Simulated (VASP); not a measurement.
# Neighbours in EuCo₂As₂, shell by shell

EuCo₂As₂ (space group I4/mmm, No. 139), with a = 4.048 Å and c = 9.985 Å. The picture shows the structure after relaxing cell and atoms with PBEsol+U in VASP.

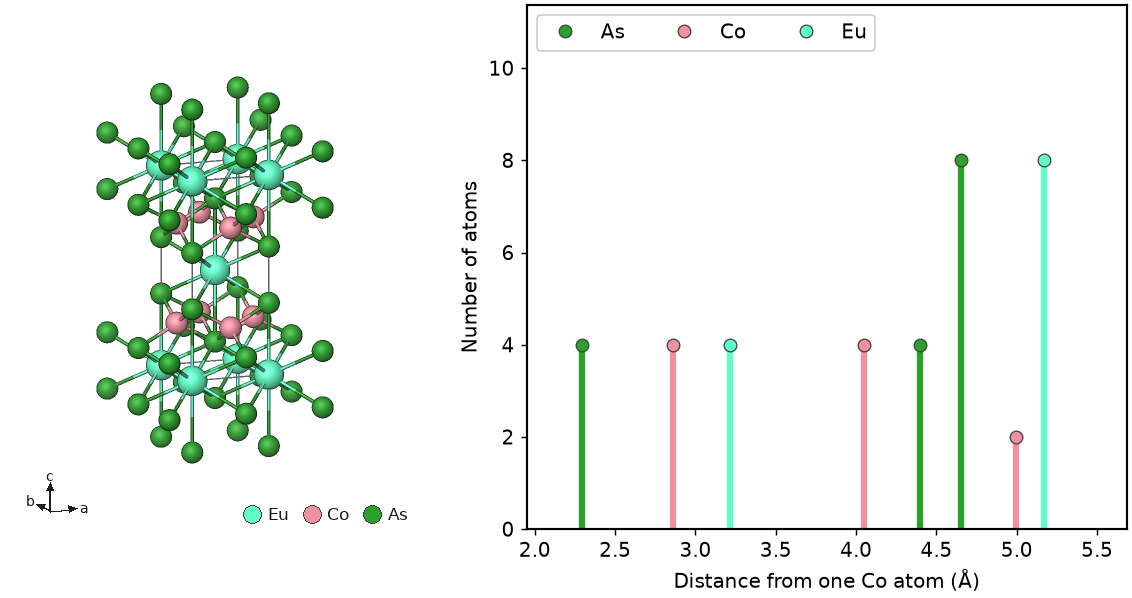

Counting outward from one Co, the atoms come in shells: 4 As at 2.30 Å, 4 Co at 2.86 Å, 4 Eu at 3.21 Å and 4 Co at 4.05 Å. These are the distances at which a pair distribution function of the crystal peaks. The nearest other Co atoms lie 2.86 Å away, 1.25 times as far as the first shell.

| distance (Å) | element | atoms |
| --- | --- | --- |
| 2.297 | As | 4 |
| 2.862 | Co | 4 |
| 3.214 | Eu | 4 |
| 4.048 | Co | 4 |
| 4.400 | As | 4 |
| 4.654 | As | 8 |
| 4.993 | Co | 2 |
| 5.169 | Eu | 8 |

The run (VASP, cell relaxation, PBEsol+U, spin-polarised, EuCo2As2, 5 atoms, k-mesh 7×7×7, cutoff 450 eV) took 1.8 min on 8 MPI ranks of Intel Xeon Platinum 8259CL at 2.50GHz (Skylake/Cascade Lake), shared host.
